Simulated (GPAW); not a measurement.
# Bilayer T-SnS2: surface electronic structure, part 2 of 3

Wanted: the bands by layer, the work function or ionisation potential, and valence spectra of bilayer T-SnS2. Spin–orbit coupling is left out of the bands unless a step names it.

GPAW 26.7.0; DFT, PBEsol, PAW datasets of GPAW, plane waves, scalar-relativistic.

So far, gap on the k-mesh (eV): step 2 (the crystal that the slab is cut from) 1.38.

**3. Relaxation**

System of this step: SnS2. The cell holds 6 atoms: 4 S and 2 Sn. Its edges and angles: a = 3.639 Å, b = 3.639 Å, c = 23.802 Å, α = 90.0°, β = 90.0°, γ = 120.0°. It derives from SnS2. How the cell was made: sheets cut from a layered crystal; 2 sheets. Regions: L1, 1 atom (1 S); L2, 1 atom (1 Sn); L3, 1 atom (1 S); rest, 3 atoms (2 S and 1 Sn). Vacuum lies along c.

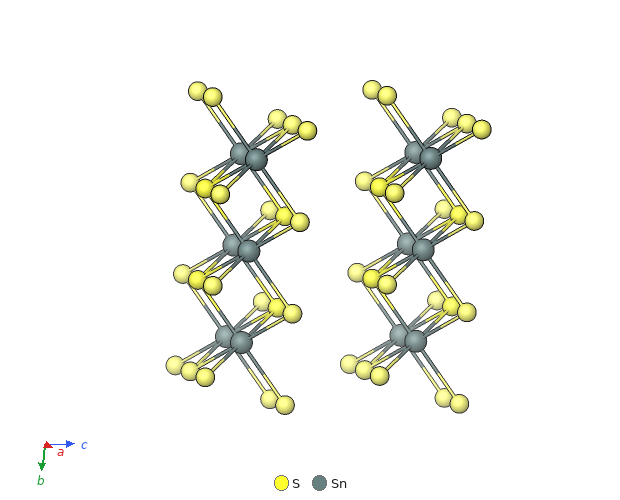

The cell of this step (sulfur yellow, tin teal). 1×2×1 cells are drawn. Some periodic images of atoms are drawn too.

Levels and vacuum steps follow bond lengths, so the atoms are relaxed first.

Contents of run.py:

```python
import json
import numpy as np
from ase import Atoms
from ase.parallel import paropen
from gpaw import GPAW, PW, FermiDirac, Mixer, MixerDif, setup_paths
from ase.constraints import FixAtoms
from ase.optimize import BFGS

setup_paths.insert(0, '.')
atoms = Atoms(['S', 'Sn', 'S', 'S', 'Sn', 'S'],
              cell=[[3.639, 0.0, 0.0], [-1.8195, 3.151466, 0.0], [0.0, 0.0, 23.802]],
              scaled_positions=[[0.333333, 0.666667, 0.6849], [0.0, 0.0, 0.623267], [0.666667, 0.333333, 0.561633], [0.333333, 0.666667, 0.438367], [0.0, 0.0, 0.376733], [0.666667, 0.333333, 0.3151]],
              pbc=(True, True, True))
params = dict(mode=PW(420),
              xc='PBEsol',
              kpts={'size': (6, 6, 1), 'gamma': True},
              occupations=FermiDirac(0.02),
              nbands=-8,
              maxiter=200,
              txt='gs.txt',
              mixer=Mixer(0.05, 8, 80))
atoms.calc = calc = GPAW(**params)
opt = BFGS(atoms, trajectory='relax.traj', logfile='relax.log')
done = opt.run(fmax=0.03, steps=45)
atoms.get_potential_energy()
ef = calc.get_fermi_level()
nk, ns = len(calc.get_ibz_k_points()), calc.get_number_of_spins()
out = dict(free=atoms.get_potential_energy(force_consistent=True), ef=ef, nel=calc.get_number_of_electrons(), cell=atoms.cell[:], frac=atoms.get_scaled_positions(wrap=False),
           eig=[[calc.get_eigenvalues(k, s) for k in range(nk)] for s in range(ns)], forces=atoms.get_forces(apply_constraint=False), done=bool(done))
out['v'] = calc.get_electrostatic_potential().mean(axis=(0, 1))
with paropen('out.json', 'w') as f:
    json.dump(out, f, default=lambda a: a.tolist())
```

Command:

```bash
$ gpaw-setup -f PBEsol S > setup.log
$ gpaw-setup -f PBEsol Sn > setup.log
$ OMP_NUM_THREADS=1 mpirun -n 4 gpaw python run.py > run.log
```

Numbers of over 12 decimals in the logs are rounded to 6 here.

Output:

```text
__  _  _
 | _ |_)|_||  |
 |__||  | ||/\| - 26.7.0

units:  Angstrom and eV
cores:  4
OpenMP: True

Versions:

Paths:

Git-hashes:

OMP_NUM_THREADS: 1

Environment variables:
  GPAW_CPUPY:          False
  GPAW_DEBUG:          False
  GPAW_MPI_BACKEND:    cgpaw
  GPAW_MPI_OPTIONS:    None
  GPAW_NO_C_EXTENSION: False
  GPAW_NO_GPU_MPI:     False
  GPAW_TRACE:          False
  GPAW_USE_GPUS:       False

Input parameters:
  mode=PW(ecut=420.0),
  kpts=MonkhorstPack(size=(6, 6, 1), gamma=True),
  maxiter=200,
  mixer=Pulay(name='pulay', nmaxold=8, beta=0.05, weight=80, sigma=0.015, g_ss=None),
  nbands=-8,
  occupations=Occupations(name='fermi-dirac', width=0.02, fixmagmom=False),
  xc=XC(name='PBEsol')

Diagonalizing LCAO Hamiltonian
Converting LCAO to pw mode

         S

       Sn
            S

         S

       Sn

            S

Atoms  # Å, Bohr magnetons
|   | symbol |         x |        y |         z |    initial magnetic moments |
|---|--------|-----------|----------|-----------|-----------------------------|
| 0 |      S | -0.000002 | 2.100978 | 16.301990 | ( 0.0000,  0.0000,  0.0000) |
| 1 |     Sn |  0.000000 | 0.000000 | 14.835001 | ( 0.0000,  0.0000,  0.0000) |
| 2 |      S |  1.819502 | 1.050488 | 13.367989 | ( 0.0000,  0.0000,  0.0000) |
| 3 |      S | -0.000002 | 2.100978 | 10.434011 | ( 0.0000,  0.0000,  0.0000) |
| 4 |     Sn |  0.000000 | 0.000000 |  8.966999 | ( 0.0000,  0.0000,  0.0000) |
| 5 |      S |  1.819502 | 1.050488 |  7.500010 | ( 0.0000,  0.0000,  0.0000) |

Unit cell  # Å
| periodic |         x |        y |         z |   lengths |     angles |
|----------|-----------|----------|-----------|-----------|------------|
|      yes |  3.639000 | 0.000000 |  0.000000 |  3.639000 |  90.000000 |
|      yes | -1.819500 | 3.151466 |  0.000000 |  3.639000 |  90.000000 |
|      yes |  0.000000 | 0.000000 | 23.802000 | 23.802000 | 120.000003 |

Number of symmetries: 2
Symmetry operations  # r_c * U_cc + t_c -> r_c
|   | kind |            matrix            |
|---|------|------------------------------|
| 0 |  E   |  1, 0, 0,  0, 1, 0,  0, 0, 1 |
| 1 |  i   | -1, 0, 0,  0,-1, 0,  0, 0,-1 |

BZ-sampling:
  Number of BZ points: 36
  Number of IBZ points: 20

  Monkhorst-Pack size: [6, 6, 1]
  Monkhorst-Pack shift: [0.083333, 0.083333, 0.0]

K-points  # in reciprocal-cell coordinates
|     |                                coordinates |     weight |
|-----|--------------------------------------------|------------|
|   0 | (  0.00000000,   0.00000000,   0.00000000) | 0.02777778 |
|   1 | (  0.00000000,   0.16666667,   0.00000000) | 0.05555556 |
|   2 | (  0.00000000,   0.33333333,   0.00000000) | 0.05555556 |
|   3 | (  0.00000000,   0.50000000,   0.00000000) | 0.02777778 |
|   4 | (  0.16666667,  -0.33333333,   0.00000000) | 0.05555556 |
|   5 | (  0.16666667,  -0.16666667,   0.00000000) | 0.05555556 |
|   6 | (  0.16666667,   0.00000000,   0.00000000) | 0.05555556 |
|   7 | (  0.16666667,   0.16666667,   0.00000000) | 0.05555556 |
|   8 | (  0.16666667,   0.33333333,   0.00000000) | 0.05555556 |
|   9 | (  0.16666667,   0.50000000,   0.00000000) | 0.05555556 |
| ... |                                            |            |
|  19 | (  0.50000000,   0.50000000,   0.00000000) | 0.02777778 |

Plane wave coefficients: 5376
Cutoff: 420.0 eV

Spin-components: 1 (collinear spins)
Bands:           34
Projectors:      32
Spin-degeneracy: 2
Datatype:        complex128

  Storage: CPU
  Wave functions: 57_000_320 bytes (14_250_080 per core)
  Projectors: 43_588_480 bytes (10_897_120 per core)

Parallelization:
  kpt:    4
  domain: 1
  band:   1

Density:
  Valence electrons: 52.0
  Components: 1
  Grid points: [ 18  18 120]
  Charge: 0.0  # |e|

Potential:
  Grid points: [ 18  18 120]

species:
  S:
    name:    Sulfur
    Z:       16.0
    valence: 6
    core:    10
    charge:  0.0  # [|e|]
    compensation charges:
      type: gauss
      rc: 0.24  # [Å]
      lmax: 2
    cutoffs:
      filter: 1.77  # [Å]
      core: 1.66  # [Å]
    projectors
    | kind |    occ | energy [eV] | rcut [Å] |
    |------|--------|-------------|----------|
    |   3s |  2.000 |     -17.192 |    0.974 |
    |   3p |  4.000 |      -6.978 |    0.979 |
    |    s |        |      10.020 |    0.974 |
    |    p |        |      20.234 |    0.979 |
    |    d |        |       0.000 |    0.900 |

    Using partial waves for S as LCAO basis

  Sn:
    name:    Tin
    Z:       50.0
    valence: 14
    core:    36
    charge:  0.0  # [|e|]
    compensation charges:
      type: gauss
      rc: 0.38  # [Å]
      lmax: 2
    cutoffs:
      filter: 2.23  # [Å]
      core: 2.35  # [Å]
    projectors
    | kind |    occ | energy [eV] | rcut [Å] |
    |------|--------|-------------|----------|
    |   5s |  2.000 |     -10.584 |    1.201 |
    |   5p |  2.000 |      -3.711 |    1.270 |
    |   4d | 10.000 |     -25.798 |    1.185 |
    |    s |        |      16.628 |    1.201 |
    |    p |        |      23.501 |    1.270 |
    |    d |        |       1.413 |    1.185 |

    Using partial waves for Sn as LCAO basis

Reference energy: -379232.604010  # eV

eigensolver:
  PPCG
  Converge bands: occupied
  niter=2

density mixing:
  Pulay-Mixer
  Linear mixing parameters: 0.05
  Old densities: 8
  Fourier metric: weight=80, sigma=0.015

occupation numbers:
  Fermi-Dirac:
    width: 0.0200  # eV

poisson solver:
  ecut: 3360.0  # eV

xc functional:
  name: PBEsol with 2 nearest neighbor stencil

Initialization done in: 2.716 s

convergence criteria:
- Maximum [total energy] change in last 3 cyles: 0.0005 eV / valence electron
- Maximum integral of absolute [dens]ity change: 0.0001 electrons / valence electron
- Maximum integral of absolute [eigenst]ate change: 4e-08 eV^2 / valence electron
maximum number of iterations: 200

SCF iterations
|iter     |     time |      energy | eigst |  dens |
|---------|----------|-------------|-------|-------|
|iter:   1|       0s |  -29.516691 | +0.18 |       |
|iter:   2|       1s |  -29.392984 | -1.46 | -1.15 |
|iter:   3|       1s |  -28.874551 | -1.98 | -1.21 |
|iter:   4|       2s |  -28.760798 | -1.85 | -1.39 |
|iter:   5|       3s |  -28.700277 | -2.47 | -1.63 |
|iter:   6|       3s |  -28.735497 | -2.43 | -1.85 |
|iter:   7|       4s |  -28.694074 | -2.75 | -1.97 |
|iter:   8|       5s |  -28.694203 | -4.27 | -2.89 |
|iter:   9|       5s |  -28.694005c| -4.83 | -2.97 |
|iter:  10|       6s |  -28.694051c| -5.37 | -3.14 |
|iter:  11|       7s |  -28.693995c| -5.61 | -3.29 |
|iter:  12|       7s |  -28.694011c| -5.91 | -3.81 |
[...]
Fermi level: -0.067
Eigenvalues  # (at kpt = [0.000, 0.000, 0.000])
| band index |      eig [eV] | occ [0-2] |
|------------|---------------|-----------|
[...]
|        ... |               |           |
[...]
Gap: 1.539 eV
Transition (v -> c):
  (s=0, k=5, n=25, [0.17, -0.17, 0.00]) -> (s=0, k=3, n=26, [0.00, 0.50, 0.00])
Direct/indirect transitions are different
Direct gap: 1.765 eV
Transition at: (s=0, k=16, n=25, [0.50, 0.00, 0.00])

Forces  # eV/Ang
|        x |        y |        z |
|----------|----------|----------|
[...]
Force computation time: 0.080  # s

         S

       Sn
            S

         S

       Sn

            S

Atoms  # Å, Bohr magnetons
|   | symbol |         x |         y |         z |    initial magnetic moments |
|---|--------|-----------|-----------|-----------|-----------------------------|
| 0 |      S | -0.000001 |  2.100978 | 16.317399 | ( 0.0000,  0.0000,  0.0000) |
| 1 |     Sn |  0.000000 | -0.000000 | 14.841835 | ( 0.0000,  0.0000,  0.0000) |
| 2 |      S |  1.819501 |  1.050488 | 13.368282 | ( 0.0000,  0.0000,  0.0000) |
| 3 |      S | -0.000001 |  2.100978 | 10.433718 | ( 0.0000,  0.0000,  0.0000) |
| 4 |     Sn | -0.000000 |  0.000000 |  8.960165 | ( 0.0000,  0.0000,  0.0000) |
| 5 |      S |  1.819501 |  1.050488 |  7.484601 | ( 0.0000,  0.0000,  0.0000) |

Unit cell  # Å
| periodic |         x |        y |         z |   lengths |     angles |
|----------|-----------|----------|-----------|-----------|------------|
|      yes |  3.639000 | 0.000000 |  0.000000 |  3.639000 |  90.000000 |
|      yes | -1.819500 | 3.151466 |  0.000000 |  3.639000 |  90.000000 |
|      yes |  0.000000 | 0.000000 | 23.802000 | 23.802000 | 120.000003 |

Initialization done in: 0.173 s

convergence criteria:
- Maximum [total energy] change in last 3 cyles: 0.0005 eV / valence electron
- Maximum integral of absolute [dens]ity change: 0.0001 electrons / valence electron
- Maximum integral of absolute [eigenst]ate change: 4e-08 eV^2 / valence electron
maximum number of iterations: 200

SCF iterations
|iter     |     time |      energy | eigst |  dens |
|---------|----------|-------------|-------|-------|
|iter:   1|      65s |  -28.790975 | -2.25 |       |
|iter:   2|      66s |  -28.742703 | -3.45 | -2.01 |
|iter:   3|      66s |  -28.710595 | -2.70 | -2.23 |
|iter:   4|      67s |  -28.700049 | -3.51 | -2.54 |
[...]
|iter:   6|      68s |  -28.695685c| -4.32 | -2.84 |
|iter:   7|      69s |  -28.695628c| -5.31 | -3.07 |
|iter:   8|      70s |  -28.695464c| -5.10 | -3.17 |
|iter:   9|      70s |  -28.695461c| -6.58 | -3.65 |
|iter:  10|      71s |  -28.695452c| -6.47 | -3.73 |
|iter:  11|      72s |  -28.695452c| -7.79c| -4.38c|

Converged in 11 steps
SCF loop duration: 7.309 s (0.664 s/step)
Energy contributions relative to reference atoms: (reference = -379232.604010)

Energy contributions:
  Kinetic:          41.003879
  Coulomb:         -37.669689
  Zero:              0.108110
  External:          0.000000
  Xc:              -32.137751
  Entropy:          -0.000000
  Spinorbit:         0.000000
  ----------------------------
  Free energy:     -28.695452
  Extrapolated:    -28.695452

dipole moment: (0.000058, 0.000100, 0.000753)  # |e|*Ang

Fermi level: -0.699
Eigenvalues  # (at kpt = [0.000, 0.000, 0.000])
| band index |      eig [eV] | occ [0-2] |
|------------|---------------|-----------|
[...]
|        ... |               |           |
[...]
Gap: 1.472 eV
Transition (v -> c):
  (s=0, k=5, n=25, [0.17, -0.17, 0.00]) -> (s=0, k=3, n=26, [0.00, 0.50, 0.00])
Direct/indirect transitions are different
Direct gap: 1.708 eV
Transition at: (s=0, k=16, n=25, [0.50, 0.00, 0.00])

Forces  # eV/Ang
|        x |        y |        z |
|----------|----------|----------|
[...]
|  0.00000 | -0.00000 | -0.04492 |  # Sn   4
| -0.00001 |  0.00000 |  0.01035 |  # S    5

Force computation time: 0.079  # s

         S

       Sn
            S

         S

       Sn

            S

Atoms  # Å, Bohr magnetons
|   | symbol |         x |         y |         z |    initial magnetic moments |
|---|--------|-----------|-----------|-----------|-----------------------------|
| 0 |      S | -0.000001 |  2.100978 | 16.316747 | ( 0.0000,  0.0000,  0.0000) |
| 1 |     Sn |  0.000000 | -0.000000 | 14.842710 | ( 0.0000,  0.0000,  0.0000) |
| 2 |      S |  1.819501 |  1.050488 | 13.369088 | ( 0.0000,  0.0000,  0.0000) |
| 3 |      S | -0.000001 |  2.100978 | 10.432912 | ( 0.0000,  0.0000,  0.0000) |
| 4 |     Sn | -0.000000 |  0.000000 |  8.959290 | ( 0.0000,  0.0000,  0.0000) |
| 5 |      S |  1.819501 |  1.050488 |  7.485253 | ( 0.0000,  0.0000,  0.0000) |

Unit cell  # Å
| periodic |         x |        y |         z |   lengths |     angles |
|----------|-----------|----------|-----------|-----------|------------|
|      yes |  3.639000 | 0.000000 |  0.000000 |  3.639000 |  90.000000 |
|      yes | -1.819500 | 3.151466 |  0.000000 |  3.639000 |  90.000000 |
|      yes |  0.000000 | 0.000000 | 23.802000 | 23.802000 | 120.000003 |

Initialization done in: 0.175 s

convergence criteria:
- Maximum [total energy] change in last 3 cyles: 0.0005 eV / valence electron
- Maximum integral of absolute [dens]ity change: 0.0001 electrons / valence electron
- Maximum integral of absolute [eigenst]ate change: 4e-08 eV^2 / valence electron
maximum number of iterations: 200

SCF iterations
|iter     |     time |      energy | eigst |  dens |
|---------|----------|-------------|-------|-------|
|iter:   1|      73s |  -28.695651c| -4.82 |       |
|iter:   2|      73s |  -28.695603c| -6.26 | -3.48 |
|iter:   3|      74s |  -28.695561c| -5.74 | -3.63 |
|iter:   4|      75s |  -28.695541c| -6.25 | -3.89 |
|iter:   5|      75s |  -28.695536c| -6.69 | -4.16c|
|iter:   6|      76s |  -28.695532c| -6.77 | -4.13c|
|iter:   7|      76s |  -28.695532c| -7.56c| -4.43c|

Converged in 7 steps
SCF loop duration: 4.412 s (0.630 s/step)
Energy contributions relative to reference atoms: (reference = -379232.604010)

Energy contributions:
  Kinetic:          41.183909
  Coulomb:         -37.822226
  Zero:              0.107860
  External:          0.000000
  Xc:              -32.165076
  Entropy:          -0.000000
  Spinorbit:         0.000000
  ----------------------------
  Free energy:     -28.695532
  Extrapolated:    -28.695532

dipole moment: (-0.000347, -0.000600, -0.004535)  # |e|*Ang

Fermi level: -0.679
Eigenvalues  # (at kpt = [0.000, 0.000, 0.000])
| band index |      eig [eV] | occ [0-2] |
|------------|---------------|-----------|
[...]
|        ... |               |           |
[...]
|         26 |         1.105 |     0.000 |
|         27 |         1.731 |     0.000 |
|         28 |         2.543 |     0.000 |
|         29 |         2.580 |     0.000 |
|         30 |         4.153 |     0.000 |
|         31 |         4.153 |     0.000 |
|         32 |         4.285 |     0.000 |
|         33 |         4.285 |     0.000 |

Gap: 1.475 eV
Transition (v -> c):
  (s=0, k=5, n=25, [0.17, -0.17, 0.00]) -> (s=0, k=3, n=26, [0.00, 0.50, 0.00])
Direct/indirect transitions are different
Direct gap: 1.711 eV
Transition at: (s=0, k=16, n=25, [0.50, 0.00, 0.00])

Forces  # eV/Ang
|        x |        y |        z |
|----------|----------|----------|
|  0.00000 | -0.00000 |  0.00876 |  # S    0
| -0.00000 |  0.00000 |  0.02601 |  # Sn   1
| -0.00000 |  0.00000 |  0.00581 |  # S    2
|  0.00000 | -0.00000 | -0.00581 |  # S    3
|  0.00000 | -0.00000 | -0.02601 |  # Sn   4
| -0.00000 |  0.00000 | -0.00876 |  # S    5

Force computation time: 0.084  # s

timing:  # [seconds]
  Total:  79.944  # ━━━━━━━━━━━━━━━━━━━━━━━━━━━━━━━━━━━━━━━━━━━━━━━━━━━━━━━━━
  Init:    2.448  # ━╸
  SCF:    74.142  # ━━━━━━━━━━━━━━━━━━━━━━━━━━━━━━━━━━━━━━━━━━━━━━━━━━━━━
  Forces:  0.976  # ╸
  Move:    1.900  # ━╸

Max RSS: 250.957  # MiB
```

The job ended after 81 s (4 MPI ranks of AMD EPYC 9R45, shared host).

The steps of the relaxation:

| step | energy less that of the first step (eV) | largest force (eV/Å) |
| --- | --- | --- |
| 1 | 0.0000 | 0.0880 |
| 2 | -0.0003 | 0.0649 |
| 3 | -0.0009 | 0.0611 |
| 4 | -0.0005 | 0.0781 |
| 5 | -0.0011 | 0.0313 |
| 6 | -0.0006 | 0.0302 |
| 7 | -0.0010 | 0.0524 |
| 8 | -0.0009 | 0.0444 |
| 9 | -0.0011 | 0.0366 |
| 10 | 0.0046 | 0.1901 |
| 11 | -0.0014 | 0.0449 |
| 12 | -0.0015 | 0.0260 |

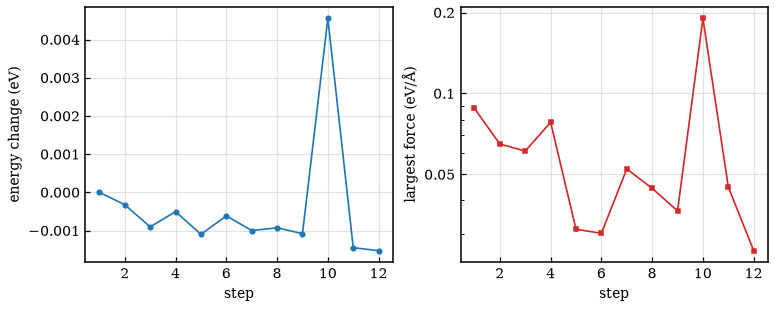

Energy and largest force along the relaxation.

The atoms that moved most (Å):

| atom | dx | dy | dz | length |
| --- | --- | --- | --- | --- |
| S6 | 0.000 | 0.000 | -0.015 | 0.015 |
| S1 | 0.000 | 0.000 | 0.015 | 0.015 |
| Sn5 | 0.000 | 0.000 | -0.008 | 0.008 |
| Sn2 | 0.000 | 0.000 | 0.008 | 0.008 |

The relaxed structure:

```xyz
6
Lattice="3.6390 0.0000 0.0000 -1.8195 3.1515 0.0000 0.0000 0.0000 23.8020" Properties=species:S:1:pos:R:3
S     0.0000    2.1010   16.3167
Sn    0.0000    0.0000   14.8427
S     1.8195    1.0505   13.3691
S     0.0000    2.1010   10.4329
Sn    0.0000    0.0000    8.9593
S     1.8195    1.0505    7.4853
```

Numbers from this step:

| Property | Result |
| --- | --- |
| free energy | -28.70 eV |
| Fermi energy | -0.6792 eV |
| gap on the k-mesh | 1.475 eV |
| ionisation potential, upper face | 6.704 eV |
| upper vacuum level less the lowest empty level (Kohn–Sham affinity) | 5.229 eV |
| ionisation potential, lower face | 6.704 eV |

The relaxation ends 0.3 meV an atom lower, with a reported largest force of 0.026 eV/Å.

[end of part 2 of 3]

[Logs are printed without paths, hosts, clocks, repeated set-up lines and the standing remarks that a program may print on its own settings, such as how far it seeks lower states.]

[Hosts, paths, dates, database ids (printed as entryN), source tags and the programs' standing remarks are cut or masked in the printed files.]

[Maps of the electrostatic potential energy from the unnamed code leave out the sawtooth potential of an applied field or a dipole correction, so their vacuum need not be flat; work functions include it.]
